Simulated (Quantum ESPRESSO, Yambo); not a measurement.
# ZrS2 (P-3m1): Bethe-Salpeter spectra with Yambo, part 3 of 4

Aim: the absorption spectrum of ZrS2 (P-3m1) with electron-hole interaction, and what each part of the kernel does.

Quantum ESPRESSO 7.5 and Yambo 5.3.0; PBE and many-body steps on it, plane waves. Known limits of the many-body steps: not at the basis limit; no spin-orbit coupling; bindings not settled in the k mesh.

So far. Step 11 (Finite momentum (q 3)): The lowest state lies at 2.556 eV.

## (13) Negative scissors

Level of this step: Bethe-Salpeter equation on PBE with a scissors shift, plane waves, norm-conserving pseudopotentials (Yambo).

bse11.in reads:

```
optics
bss
bse
em1s
dipoles
rim_cut
RandQpts= 1000000
RandGvec= 1 RL
Chimod= "HARTREE"
BSKmod= "SEX"
BSEmod= "resonant"
BSSmod= "d"
BSENGexx= 30 Ry
BSENGBlk= 6 Ry
% BSEQptR
 1 | 1 |
%
% BSEBands
 10 | 14 |
%
% BEnRange
 0 | 6 | eV
%
% BDmRange
 0.1 | 0.1 | eV
%
BEnSteps= 121
% BLongDir
 1 | 0 | 0 |
%
% BndsRnXs
 1 | 46 |
%
NGsBlkXs= 6 Ry
% LongDrXs
 1 | 1 | 1 |
%
% KfnQP_E
 -3.0 | 1.0 | 1.0 |
%
WRbsWF
```

Launch:

```bash
$ OMP_NUM_THREADS=1 mpirun -n 4 yambo -F bse11.in -J bse11,bse3_W -C bse11 > bse11.log
```

The program printed:

```text
 Yambo, version 5.3.0

 [02] CORE Variables Setup
 =========================

  [... cell, symmetries and grids as in the set-up ...]

  [02.05] Energies & Occupations
  ==============================

  [X] === General ===
  [X] Electronic Temperature                        :  0.000000  0.000000 [eV K]
  [X] Bosonic    Temperature                        :  0.000000  0.000000 [eV K]
  [X] Finite Temperature mode                       : no
  [X] El. density                                   :  0.33666E+24 [cm-3]
  [X] Fermi Level                                   :  6.440968 [eV]

  [X] === Gaps and Widths ===
  [X] Conduction Band Min                           :  1.069428 [eV]
  [X] Valence Band Max                              :  0.000000 [eV]
  [X] Filled Bands                                  :  12
  [X] Empty Bands                                   :   13   87
  [X] Direct Gap                                    :  1.627830 [eV]
  [X] Direct Gap localized at k                     :  1
  [X] Indirect Gap                                  :  1.069428 [eV]
  [X] Indirect Gap between kpts                     :   1  12
  [X] Last valence band width                       :  1.702108 [eV]
  [X] 1st conduction band width                     :  1.263477 [eV]

 [03] Transferred momenta grid and indexing
 ==========================================

 IBZ Q-points                                      :  24
 BZ  Q-points                                      :  144

 K/Q-points units:
 rlu = crystal or reduced units; cc = cartesian coordinates; iku = interal k-units

 Q [ 1]         [rlu]:  0.000000  0.000000  0.000000
 Q [ 2]         [rlu]:  0.000000  0.000000  0.250000
 Q [ 3]         [rlu]:  0.000000  0.000000 -0.500000
[...]
[K+QP] Finite Temperature mode                    : no
  [K+QP] El. density                                :  0.33666E+24 [cm-3]
  [K+QP] Fermi Level                                : -0.995390 [eV]

  [K+QP] === Gaps and Widths ===
  [K+QP] Conduction Band Min                        : -0.995390 [eV]
  [K+QP] Valence Band Max                           : -0.995390 [eV]
  [K+QP] Filled Bands                               :   9
  [K+QP] Metallic Bands                             :  10  14
  [K+QP] Empty Bands                                :   15   87

  [K+QP] === Metallic Characters ===
  [K+QP] N of el / N of met el                      :  24.00000   5.64611
  [K+QP] Average metallic occ.                      :  0.282305

  [WARNING] [K+QP] Metallic system

  Eqp @ K [ 1]
  -47.96465 -26.02236 -25.87444 -25.87444 -11.53106 -10.13628  -3.16153  -1.73147
  -1.731474  0.953801  0.953801  0.995390 -0.376780 -0.376780  0.465304  3.037599
    3.03760   3.80828   3.94123   7.61447   7.61447   9.75243  10.82428  11.93765
  Eqp @ K [ 2]
[...]
Eqp @ K [ 3]
[...]
Eqp @ K [ 8]
[...]
Eqp @ K [ 9]
[...]
[... 21 further rows ...]
  -1.353218 -1.039801 -0.866660 -0.242624 -0.069298  0.902103  1.402363  2.951354
   4.089258  5.231710  6.623894  7.517366  7.680044  8.166176  9.115161  9.937133

 [06] Dipoles
 ============

  [06.01] Setup: observables and procedures
  =========================================

  [WARNING] [x,Vnl] slows the Dipoles computation. To neglect it rename the ns.kb_pp file

  [WARNING] [r,Vnl^pseudo] included in position and velocity dipoles.

  [WARNING] In case H contains other non local terms, these are neglected

 [07] Static Dielectric Matrix
 =============================

    [08.01.05.02] Main kernel loop
    ==============================

    [08.01.05.03] Wave-Function Phases
    ==================================

    [BSE] WF phases found       :  75.27778 [o/o]

   [08.01.06] BSE solver(s) @q1
   ============================

   [08.01.07] Diago Solver @q1
   ===========================

 [11] Game Over & Game summary
```

Hardware: 4 MPI ranks of Arm Neoverse V1, shared host.

The run ended normally, though the input holds a fault or crude settings.

The fault put into this input: negative scissors.

## (14) Empty states on the mesh, 9×9×6 mesh, 31 bands

This step: Quantum ESPRESSO 7.5; DFT, PBE, plane waves, norm-conserving pseudopotentials.

pw.in reads:

```
&control
  calculation = 'nscf'
  prefix = 'x'
  outdir = 'o'
  pseudo_dir = 'pseudo'
/
&system
  ibrav = 0
  nat = 3
  ntyp = 2
  ecutwfc = 58.0
  nbnd = 31
  force_symmorphic = .true.
/
&electrons
  conv_thr = 1e-9
  electron_maxstep = 80
  diago_full_acc = .true.
  diago_thr_init = 5e-6
/
ATOMIC_SPECIES
  Zr 91.224 Zr.upf
  S 32.06 S.upf
CELL_PARAMETERS angstrom
  3.6913825498 0.0000000000 0.0000000000
  -1.8456912749 3.1968310632 0.0000000000
  0.0000000000 0.0000000000 6.0410770100
ATOMIC_POSITIONS crystal
  Zr 0.0000000000 0.0000000000 0.0000000000
  S 0.6666666667 0.3333333333 0.7620900300
  S 0.3333333333 0.6666666667 0.2379099700
K_POINTS automatic
  9 9 6 0 0 0
```

Launch:

```bash
$ OMP_NUM_THREADS=1 mpirun -n 4 pw.x -nk 4 -in pw.in > pw.out
```

The program printed:

```text
[banner, memory and clock lines left out]
Program PWSCF v.7.5 starts

     Atomic positions and unit cell read from directory:
     o/x.save/

     Message from routine setup:
     using ibrav=0 with symmetry is DISCOURAGED, use correct ibrav instead

     G-vector sticks info

     bravais-lattice index     =            0
     lattice parameter (alat)  =       6.9757  a.u.
     unit-cell volume          =     481.0827 (a.u.)^3
     number of atoms/cell      =            3
     number of atomic types    =            2
     number of electrons       =        24.00
[...]
k = 0.0000 0.0000 0.1018 (  3604 PWs)   bands (ev):

[...]
19.7779  20.0541  20.5982  20.5982  22.3419  22.3419  22.9109

          k = 0.0000 0.0000 0.2037 (  3616 PWs)   bands (ev):

[...]
3.7345   5.3441   6.3262   6.3262   8.0497   8.0497   9.1787  11.6942
    11.6942  12.6389  13.3807  16.1854  16.1854  16.1982  19.1471  19.3015
    19.3015  20.1968  20.1968  20.2012  23.3522  23.3523  23.5922

          k = 0.0000 0.0000-0.3055 (  3616 PWs)   bands (ev):

     [... further k-points ...]

     highest occupied, lowest unoccupied level (ev):     6.4891    7.5394

     XML data file, pseudopotentials, collected wavefunctions
```

The job ended after 13 s (4 MPI ranks; peak memory 0.24 GiB).

This step gave:

```
gap                                                           : 1.050 eV
k of the valence top                                          : 0, 0.1111, 0
k of the conduction bottom                                    : 0, 0.4444, -0.5
least direct gap                                              : 1.628 eV
k points computed                                             : 62
lowest point of the top converged band, above the valence top : 16.42 eV
```

On this mesh the gap is 1.050 eV.

## (15) Conversion and set-up

This step: Yambo 5.3.0; conversion and set-up on PBE, plane waves, norm-conserving pseudopotentials.

Launch:

```bash
$ (cd o/x.save; p2y > p2y.log; mv SAVE ../..); yambo > setup.log
```

The program printed:

```text
 Yambo, version 5.3.0

 [02] CORE Variables Setup
 =========================

  [02.01] Unit cells
  ==================

  Cell kind             :  HCP
  Atoms in the cell     :  Zr  S
  number of Zr atoms    :  1
  number of S  atoms    :  2

  List of atomic masses
  Mass of Zr    :  91.22400
  Mass of S     :  32.06000

  List of atomic coordinates    : [cc]
  Zr1       :  0.000000  0.000000  0.000000  order 1
  S1       :  3.487851  2.013712  8.700005  order 2
  S2       : -0.34879E-09   4.0274       2.7160      order 3

[...]
Q [ 1]         [rlu]:  0.000000  0.000000  0.000000
 Q [ 2]         [rlu]:  0.000000  0.000000  0.166667
 Q [ 3]         [rlu]:  0.000000  0.000000  0.333333
[...]
Q [ 8]         [rlu]: -0.63296E-18  0.11111     -0.50000
 Q [ 9]         [rlu]: -0.12659E-17  0.22222       0.0000
 Q [10]         [rlu]: -0.12659E-17  0.22222      0.16667
     [... 38 further rows ...]
 Q [49]         [rlu]: -0.63296E-18  0.11111     -0.16667
 Q [50]         [rlu]: -0.63296E-18  0.11111     -0.33333

 Remaining 12 points informations can be written running with -fatlog

  [03.01] X indexes
  =================

   [03.01.01] Sigma indexes
   ========================

 [06] Game Over & Game summary
```

## (16) k mesh (9×9×6)

This step: Bethe-Salpeter equation on PBE with a scissors shift, plane waves, norm-conserving pseudopotentials.

bse13.in reads:

```
optics
bss
bse
em1s
dipoles
rim_cut
RandQpts= 1000000
RandGvec= 1 RL
Chimod= "HARTREE"
BSKmod= "SEX"
BSEmod= "resonant"
BSSmod= "d"
BSENGexx= 30 Ry
BSENGBlk= 4 Ry
% BSEQptR
 1 | 1 |
%
% BSEBands
 10 | 15 |
%
% BEnRange
 0 | 6 | eV
%
% BDmRange
 0.1 | 0.1 | eV
%
BEnSteps= 121
% BLongDir
 1 | 0 | 0 |
%
% BndsRnXs
 1 | 31 |
%
NGsBlkXs= 4 Ry
% LongDrXs
 1 | 1 | 1 |
%
% KfnQP_E
 1.225 | 1.0 | 1.0 |
%
WRbsWF
```

Launch:

```bash
$ OMP_NUM_THREADS=1 mpirun -n 4 yambo -F bse13.in -J bse13 -C bse13 > bse13.log
```

The program printed:

```text
 Yambo, version 5.3.0

 [02] CORE Variables Setup
 =========================

  [... cell, symmetries and grids as in the set-up ...]

  [02.05] Energies & Occupations
  ==============================

  [X] === General ===
  [X] Electronic Temperature                        :  0.000000  0.000000 [eV K]
  [X] Bosonic    Temperature                        :  0.000000  0.000000 [eV K]
  [X] Finite Temperature mode                       : no
  [X] El. density                                   :  0.33666E+24 [cm-3]
[...]
[08.01.04] Independent Particles properties @q1
   ===============================================

   ==========================================================

   [BSE] Exchange components :  1327
   [BSE] Correlation components :    73   451

    [08.01.05.01] Screened interaction header I/O
    =============================================

    [08.01.05.02] Main kernel loop
    ==============================

    [08.01.05.03] Wave-Function Phases
    ==================================

    [BSE] WF phases found       :  88.08244 [o/o]

   [08.01.06] BSE solver(s) @q1
   ============================

   [08.01.07] Diago Solver @q1
   ===========================

 [11] Game Over & Game summary
```

This step gave:

```
transitions in the window                                      : 4374
direct gap of the transition levels                            : 2.853 eV
lowest state                                                   : 2.647 eV
first strong exciton (over a fiftieth of the strongest listed) : 2.654 eV
binding of the lowest state below the direct gap               : 0.2055 eV
Coulomb term of one mesh cell                                  : 0.1474 eV
```

The binding is 1.4 times the screened Coulomb term of one mesh cell (0.15 eV), so it is not shown settled.

The lowest state lies at 2.647 eV, 0.205 eV under the direct gap.

The ε₂ has structure finer than the step of the table below, so its rows give means over 0.5 eV, whole bins alone (the curve runs from 0 to 6 eV). Peaks (eV: height): BSE 2.65: 15.6, 3.05: 32.9, 4.90: 7.50; no electron-hole interaction 3.60: 20.8, 4.25: 8.73, 5.35: 6.33.

Field along x; broadening 0.1 eV; transition window only. Limits: finite bands, cutoff and mesh; no spin-orbit coupling; exciton not shown settled in the k mesh. ε₂ against photon energy; means over each step:

| photon energy (eV) | BSE | no electron-hole interaction |
| --- | --- | --- |
| 0.5 | 0.119 | 0.0846 |
| 1.0 | 0.183 | 0.121 |
| 1.5 | 0.326 | 0.189 |
| 2.0 | 0.809 | 0.352 |
| 2.5 | 7.24 | 1.11 |
| 3.0 | 20.4 | 7.20 |
| 3.5 | 8.37 | 18.9 |
| 4.0 | 4.49 | 7.93 |
| 4.5 | 3.34 | 6.38 |
| 5.0 | 6.51 | 3.77 |
| 5.5 | 3.07 | 5.25 |

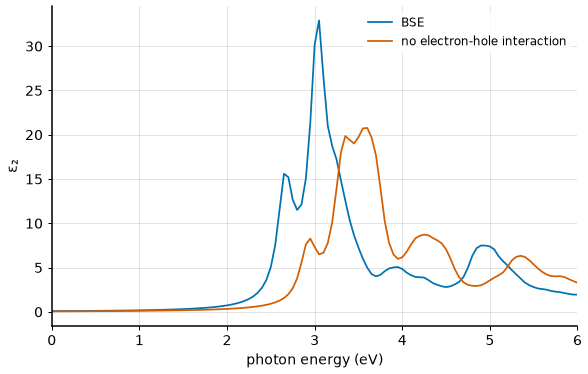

ε₂, plotted against photon energy.

The window of bands is narrower than in the first exciton run, so this row is not like for like with it.

## (17) Empty states on the mesh, 12×12×6 mesh, 31 bands

This step: Quantum ESPRESSO 7.5; DFT, PBE, plane waves, norm-conserving pseudopotentials.

pw.in, as its differences from that of step 14:

```diff
@@ -32,2 +32,2 @@
 K_POINTS automatic
-  9 9 6 0 0 0
+  12 12 6 0 0 0
```

Launch:

```bash
$ OMP_NUM_THREADS=1 mpirun -n 4 pw.x -nk 4 -in pw.in > pw.out
```

The program printed:

```text
[banner, memory and clock lines left out]
Program PWSCF v.7.5 starts

     Atomic positions and unit cell read from directory:
     o/x.save/

     Message from routine setup:
     using ibrav=0 with symmetry is DISCOURAGED, use correct ibrav instead

     G-vector sticks info

     bravais-lattice index     =            0
     lattice parameter (alat)  =       6.9757  a.u.
     unit-cell volume          =     481.0827 (a.u.)^3
     number of atoms/cell      =            3
     number of atomic types    =            2
     number of electrons       =        24.00
[...]
3        S      tau(   3) = (  -0.0000000   0.5773503   0.3893480  )

     number of k points=   100

     Number of k-points >= 100: set verbosity='high' to print them.

     Dense  grid:    28651 G-vectors     FFT dimensions: (  36,  36,  60)

     The potential is recalculated from file :
     o/x.save/charge-density

     Starting wfcs are   18 randomized atomic wfcs +   13 random wfcs

     Band Structure Calculation

     End of band structure calculation

     Number of k-points >= 100: set verbosity='high' to print the bands.

     highest occupied, lowest unoccupied level (ev):     6.4798    7.5104

     XML data file, pseudopotentials, collected wavefunctions
```

Wall time 20 s (4 MPI ranks); peak memory 0.24 GiB; 80 s of CPU time.

This step gave:

| Quantity | Value |
| --- | --- |
| gap | 1.031 eV |
| k of the valence top | 0, 0.0833, 0 |
| k of the conduction bottom | 0, -0.5, -0.5 |
| least direct gap | 1.628 eV |
| k points computed | 100 |
| lowest point of the top converged band, above the valence top | 16.43 eV |

On this mesh the gap is 1.031 eV.

## (18) Conversion and set-up

This step: Yambo 5.3.0; conversion and set-up on PBE, plane waves, norm-conserving pseudopotentials.

Launch:

```bash
$ (cd o/x.save; p2y > p2y.log; mv SAVE ../..); yambo > setup.log
```

The program printed:

```text
 Yambo, version 5.3.0

 [02] CORE Variables Setup
 =========================

  [02.01] Unit cells
  ==================

  Cell kind             :  HCP
  Atoms in the cell     :  Zr  S
  number of Zr atoms    :  1
  number of S  atoms    :  2

  List of atomic masses
  Mass of Zr    :  91.22400
  Mass of S     :  32.06000

  List of atomic coordinates    : [cc]
  Zr1       :  0.000000  0.000000  0.000000  order 1
  S1       :  3.487851  2.013712  8.700005  order 2
  S2       : -0.34879E-09   4.0274       2.7160      order 3

[...]
BZ  Q-points                                      :   864

 K/Q-points units:
 rlu = crystal or reduced units; cc = cartesian coordinates; iku = interal k-units

 Q [  1]        [rlu]:  0.000000  0.000000  0.000000
 Q [  2]        [rlu]:  0.000000  0.000000  0.166667
 Q [  3]        [rlu]:  0.000000  0.000000  0.333333
[...]
[... 38 further rows ...]
 Q [ 49]        [rlu]:  0.166667  0.166667  0.000000
 Q [ 50]        [rlu]:  0.166667  0.166667  0.166667

 Remaining 50 points informations can be written running with -fatlog

  [03.01] X indexes
  =================

   [03.01.01] Sigma indexes
   ========================

 [06] Game Over & Game summary
```

Hardware: 1 MPI rank.

(Part 3 of 4 ends here.)

[Paths, hosts, dates, memory and timing lines, banners, echoed tables and standing remarks are left out of the program output.]

[Logs are printed without paths, hosts, clocks, repeated set-up lines and the standing remarks that a program may print on its own settings, such as how far it seeks lower states.]

[Runs of the session that timed out or met a known fault of the program may be left out.]

[Hosts, paths, dates, database ids (printed as entryN), source tags and the programs' standing remarks are cut or masked in the printed files.]
